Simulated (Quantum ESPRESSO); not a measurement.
# PrAl3: which magnetic order is lowest

Does PrAl3 prefer parallel or opposed moments, or none?

Calculated with Quantum ESPRESSO 7.5; PBE with U = 3.6 eV on Pr f (atomic projectors); plane waves with SSSP 1.3 efficiency PBE potentials, no spin-orbit coupling.

### 1. The structure

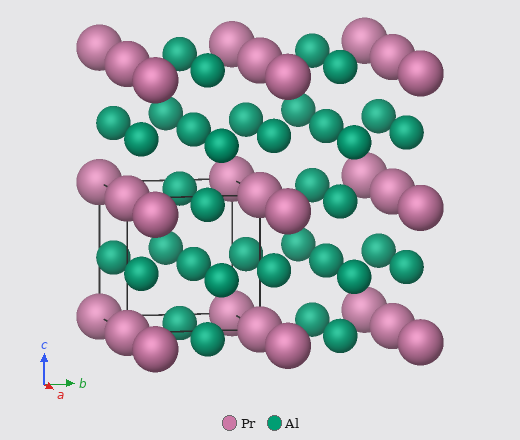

The cell as given, slightly off an axis (praseodymium pink, aluminium teal). 2×2×2 cells are drawn. Some periodic images of atoms are drawn too.

The cell comes from Materials Project 2023-11-01, a database of computed structures, and need not be the stable phase.

### 2. Run 1, typed as ferro +

The signs are those of the starting moments on the seeded atoms, the atoms that are given a moment.

The input, pw.in:

```
&CONTROL
  calculation = 'scf'
  prefix = 'pwscf'
  outdir = './tmp'
  pseudo_dir = './pseudo'
  disk_io = 'nowf'
/
&SYSTEM
  ibrav = 0
  celldm(1) = 8
  nat = 4
  ntyp = 2
  ecutwfc = 50
  ecutrho = 400
  nbnd = 20
  occupations = 'smearing'
  smearing = 'fd'
  degauss = 0.00734986
  nspin = 2
  starting_magnetization(1) = 0.1538
  starting_magnetization(2) = 0
/
&ELECTRONS
  conv_thr = 8d-09
  electron_maxstep = 150
  mixing_beta = 0.3
/
ATOMIC_SPECIES
Pr    140.9077 Pr.paw.z_13.atompaw.wentzcovitch.v1.2.upf
Al     26.9815 Al.pbe-n-kjpaw_psl.1.0.0.UPF
CELL_PARAMETERS alat
   1.0347008784934    0.0000000000000    0.0000000000000
   0.0000000000000    1.0347008784934    0.0000000000000
   0.0000000000000    0.0000000000000    1.0347008784934
ATOMIC_POSITIONS crystal
Pr      0.0000000000    0.0000000000    0.0000000000
Al      0.0000000000    0.5000000000    0.5000000000
Al      0.5000000000    0.0000000000    0.5000000000
Al      0.5000000000    0.5000000000    0.0000000000
K_POINTS automatic
6 6 6 0 0 0
HUBBARD {atomic}
U Pr-4f 3.6000
```

The run is started by

```sh
OMP_NUM_THREADS=1 mpirun -n 2 pw.x -nk 2 -in pw.in > pw.out
```

Output:

```text
Program PWSCF v.7.5 starts

     file Pr.paw.z_13.atompaw.wentzcovitch.v1.2.upf: wavefunction(s)  6S 0P 5D 0D 0F renormalized
     file Al.pbe-n-kjpaw_psl.1.0.0.UPF: wavefunction(s)  3S 3P renormalized
     Message from routine setup:
     using ibrav=0 with symmetry is DISCOURAGED, use correct ibrav instead

     K-points division:     npool     =       2
     Subspace diagonalization in iterative solution of the eigenvalue problem:

     G-vector sticks info
     --------------------
     sticks:   dense  smooth     PW     G-vecs:    dense   smooth      PW
     Sum        2185    1093    325                76813    27201    4385

     Using Slab Decomposition

     bravais-lattice index     =            0
     lattice parameter (alat)  =       8.0000  a.u.
     unit-cell volume          =     567.1715 (a.u.)^3
     number of atoms/cell      =            4
     number of atomic types    =            2
     number of electrons       =        22.00
     number of Kohn-Sham states=           20
     kinetic-energy cutoff     =      50.0000  Ry
     charge density cutoff     =     400.0000  Ry
     scf convergence threshold =      8.0E-09
     mixing beta               =       0.3000
     number of iterations used =            8  plain     mixing
     Exchange-correlation= SLA  PW   PBX  PBC
                           (   1   4   3   4   0   0   0)
     Hubbard projectors: atomic
     Hubbard parameters of DFT+U (Dudarev formulation) in eV:
     U(Pr-4f) =  3.6000

     Internal variables: lda_plus_u =T, lda_plus_u_kind = 0

     Internal variables: orbital_resolved =F, hub_pot_fix =F, apply_U = F

     celldm(1)=   8.000000  celldm(2)=   0.000000  celldm(3)=   0.000000
     celldm(4)=   0.000000  celldm(5)=   0.000000  celldm(6)=   0.000000

     crystal axes: (cart. coord. in units of alat)
               a(1) = (   1.034701   0.000000   0.000000 )
               a(2) = (   0.000000   1.034701   0.000000 )
               a(3) = (   0.000000   0.000000   1.034701 )

     reciprocal axes: (cart. coord. in units 2 pi/alat)
               b(1) = (  0.966463  0.000000  0.000000 )
               b(2) = (  0.000000  0.966463  0.000000 )
               b(3) = (  0.000000  0.000000  0.966463 )

     PseudoPot. # 1 for Pr read from file:
     Pr.paw.z_13.atompaw.wentzcovitch.v1.2.upf
     Pseudo is Projector augmented-wave + core cor, Zval = 13.0
     Generated using ATOMPAW code
     Shape of augmentation charge: BESSEL
     Using radial grid of 1103 points,  8 beta functions with:
                l(1) =   0
                l(2) =   0
                l(3) =   1
                l(4) =   1
                l(5) =   2
                l(6) =   2
                l(7) =   3
                l(8) =   3
     Q(r) pseudized with 0 coefficients

     PseudoPot. # 2 for Al read from file:
     Al.pbe-n-kjpaw_psl.1.0.0.UPF
     Pseudo is Projector augmented-wave + core cor, Zval =  3.0
     Generated using "atomic" code by A. Dal Corso  v.5.1
     Shape of augmentation charge: PSQ
     Using radial grid of 1135 points,  6 beta functions with:
                l(1) =   0
                l(2) =   0
                l(3) =   1
                l(4) =   1
                l(5) =   2
                l(6) =   2
     Q(r) pseudized with 0 coefficients

     atomic species   valence    mass     pseudopotential
     Pr               13.00   140.90770     Pr( 1.00)
     Al                3.00    26.98150     Al( 1.00)

     Starting magnetic structure
     atomic species   magnetization
     Pr              0.154
     Al              0.000

     48 Sym. Ops., with inversion, found

   Cartesian axes

     site n.     atom                  positions (alat units)
         1        Pr     tau(   1) = (   0.0000000   0.0000000   0.0000000  )
         2        Al     tau(   2) = (   0.0000000   0.5173504   0.5173504  )
         3        Al     tau(   3) = (   0.5173504   0.0000000   0.5173504  )
         4        Al     tau(   4) = (   0.5173504   0.5173504   0.0000000  )

     number of k points=    20  Fermi-Dirac smearing, width (Ry)=  0.0073
                       cart. coord. in units 2pi/alat
        k(    1) = (   0.0000000   0.0000000   0.0000000), wk =   0.0046296
        k(    2) = (   0.0000000   0.0000000   0.1610771), wk =   0.0277778
        k(    3) = (   0.0000000   0.0000000   0.3221543), wk =   0.0277778
        k(    4) = (   0.0000000   0.0000000  -0.4832314), wk =   0.0138889
        k(    5) = (   0.0000000   0.1610771   0.1610771), wk =   0.0555556
        [... 15 further k-points ...]

     Dense  grid:    76813 G-vectors     FFT dimensions: (  54,  54,  54)

     Smooth grid:    27201 G-vectors     FFT dimensions: (  40,  40,  40)

     Generating pointlists ...
     new r_m :   0.3018 (alat units)  2.4144 (a.u.) for type    1
     new r_m :   0.3018 (alat units)  2.4144 (a.u.) for type    2

     Initial potential from superposition of free atoms

     starting charge      21.9857, renormalised to      22.0000

     STARTING HUBBARD OCCUPATIONS:

     =================== HUBBARD OCCUPATIONS ===================
     ------------------------ ATOM    1 ------------------------
     Tr[ns(  1)] (up, down, total) =   2.00000  0.00000  2.00000
     Atomic magnetic moment for atom   1 =   2.00000
     [... lines left out ...]
     Number of occupied Hubbard levels =    2.0000

     Atomic wfc used for Hubbard projectors are NOT orthogonalized

     Starting wfcs are   44 randomized atomic wfcs
     Checking if some PAW data can be deallocated...

     Self-consistent Calculation

     iteration #  1     ecut=    50.00 Ry     beta= 0.30
     Davidson diagonalization with overlap
     ethr =  1.00E-02,  avg # of iterations =  2.0

     =================== HUBBARD OCCUPATIONS ===================
     ------------------------ ATOM    1 ------------------------
     Tr[ns(  1)] (up, down, total) =   1.46045  0.08345  1.54390
     Atomic magnetic moment for atom   1 =   1.37700
     [... lines left out ...]
     Number of occupied Hubbard levels =    1.5439

     total energy              =    -626.64271684 Ry
     estimated scf accuracy    <       0.23027904 Ry

     total magnetization       =     1.68 Bohr mag/cell
     absolute magnetization    =     1.68 Bohr mag/cell

     iteration #  2     ecut=    50.00 Ry     beta= 0.30
     Davidson diagonalization with overlap
     ethr =  1.05E-03,  avg # of iterations =  3.0

     total energy              =    -626.56123280 Ry
     estimated scf accuracy    <       4.00236008 Ry

     total magnetization       =     4.84 Bohr mag/cell
     absolute magnetization    =     4.85 Bohr mag/cell

     iteration #  3     ecut=    50.00 Ry     beta= 0.30
     Davidson diagonalization with overlap
     ethr =  1.05E-03,  avg # of iterations =  1.6

     total energy              =    -626.77921153 Ry
     estimated scf accuracy    <       0.07908727 Ry

     total magnetization       =     2.17 Bohr mag/cell
     absolute magnetization    =     2.17 Bohr mag/cell

     [... further iterations left out ...]

     iteration # 16     ecut=    50.00 Ry     beta= 0.30
     Davidson diagonalization with overlap
     ethr =  1.64E-09,  avg # of iterations =  1.9

     total energy              =    -626.87078667 Ry
     estimated scf accuracy    <       0.00000007 Ry

     total magnetization       =     2.49 Bohr mag/cell
     absolute magnetization    =     2.52 Bohr mag/cell

     iteration # 17     ecut=    50.00 Ry     beta= 0.30
     Davidson diagonalization with overlap
     ethr =  3.36E-10,  avg # of iterations =  3.1

     total energy              =    -626.87078669 Ry
     estimated scf accuracy    <       0.00000003 Ry

     total magnetization       =     2.49 Bohr mag/cell
     absolute magnetization    =     2.52 Bohr mag/cell

     iteration # 18     ecut=    50.00 Ry     beta= 0.30
     Davidson diagonalization with overlap
     ethr =  1.35E-10,  avg # of iterations =  1.8

     total energy              =    -626.87078669 Ry
     estimated scf accuracy    <          9.2E-09 Ry

     total magnetization       =     2.49 Bohr mag/cell
     absolute magnetization    =     2.52 Bohr mag/cell

     iteration # 19     ecut=    50.00 Ry     beta= 0.30
     Davidson diagonalization with overlap
     ethr =  4.19E-11,  avg # of iterations =  4.9

     Magnetic moment per site  (integrated on atomic sphere of radius R)
     atom   1 (R=0.302)  charge= 10.6717  magn=  2.2199
     atom   2 (R=0.302)  charge=  2.0107  magn=  0.0385
     atom   3 (R=0.302)  charge=  2.0107  magn=  0.0385
     atom   4 (R=0.302)  charge=  2.0107  magn=  0.0385

     End of self-consistent calculation

     =================== HUBBARD OCCUPATIONS ===================
     ------------------------ ATOM    1 ------------------------
     Tr[ns(  1)] (up, down, total) =   2.33770  0.03729  2.37499
     Atomic magnetic moment for atom   1 =   2.30040
     [... lines left out ...]
     Number of occupied Hubbard levels =    2.3750

     [... lines left out ...]
     the Fermi energy is     8.8907 ev

!    total energy              =    -626.87078669 Ry
     total all-electron energy =     -1965.299131 Ry
     estimated scf accuracy    <          1.3E-09 Ry
     smearing contrib. (-TS)   =      -0.00970535 Ry
     internal energy E=F+TS    =    -626.86108135 Ry

     The total energy is F=E-TS. E is the sum of the following terms:
     one-electron contribution =     -20.32816845 Ry
     hartree contribution      =      24.27831932 Ry
     xc contribution           =     -19.89811789 Ry
     ewald contribution        =     -87.44997251 Ry
     Hubbard energy            =       0.07898918 Ry
     one-center paw contrib.   =    -523.54213100 Ry

     total magnetization       =     2.49 Bohr mag/cell
     absolute magnetization    =     2.52 Bohr mag/cell

     convergence has been achieved in  19 iterations

=------------------------------------------------------------------------------=
   JOB DONE.
=------------------------------------------------------------------------------=
```

Elapsed: 90 s, on 2 MPI ranks of Arm Neoverse V2, shared host; peak memory 0.92 GiB; 3 min of CPU time.

Spin moment in the atom's sphere by atom:

| atom | spin moment in the atom's sphere (μB) |
| --- | --- |
| Pr1 | 2.22 |
| Al2 | 0.04 |
| Al3 | 0.04 |
| Al4 | 0.04 |

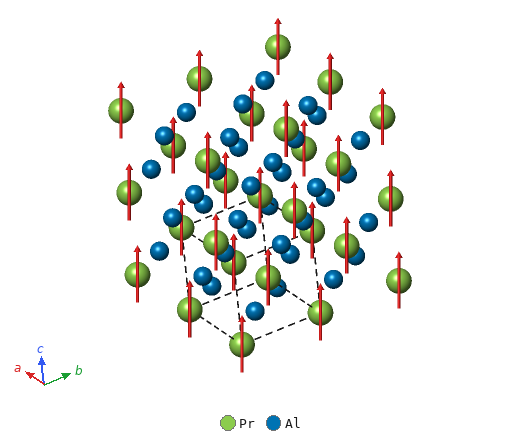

Spin moment in the atom's sphere as arrows, the longest 2.22 μB. Up and down stand for the sign. Arrows give size and sign along the axis of quantisation, drawn up and down the page. 2×2×2 cells are drawn. Some periodic images of atoms are drawn too.

Read from the output:

```
smearing term TS       : 0.1320 eV
magnetization          : 2.486 μB
absolute magnetization : 2.523 μB
final state            : ferromagnetic
```

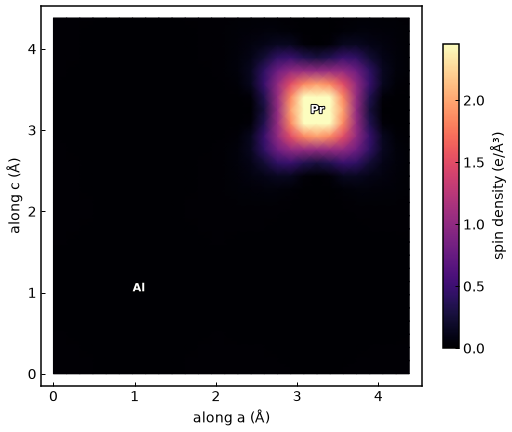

Spin density in the ac plane at fractional y = 0.000, with atoms of Pr and Al within 0.2 Å of it. The map starts off the cell's origin, so that atoms lie inside it.

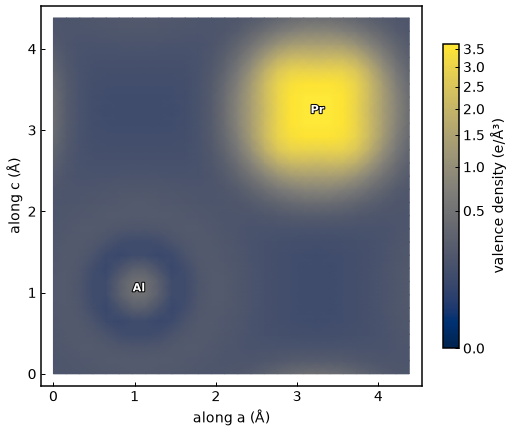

Valence density in the ac plane at fractional y = 0.000, with atoms of Pr and Al within 0.2 Å of it. It is the smooth field of the valence electrons, not physical close to the nuclei. The map starts off the cell's origin, so that atoms lie inside it. The colour scale is stretched toward low values.

[end of part 1 of 3]

[Logs and program files are shortened in this print: banners, set-up blocks, solver, clock and traceback lines can be left out without a mark of their own.]

[Logs are printed without paths, hosts, clocks, repeated set-up lines and the standing remarks that a program may print on its own settings, such as how far it seeks lower states.]

[Hosts, paths, dates, database ids (printed as entryN), source tags and the programs' standing remarks are cut or masked in the printed files.]

[Where a cell is said to come from a database of computed structures, the database is the Materials Project.]
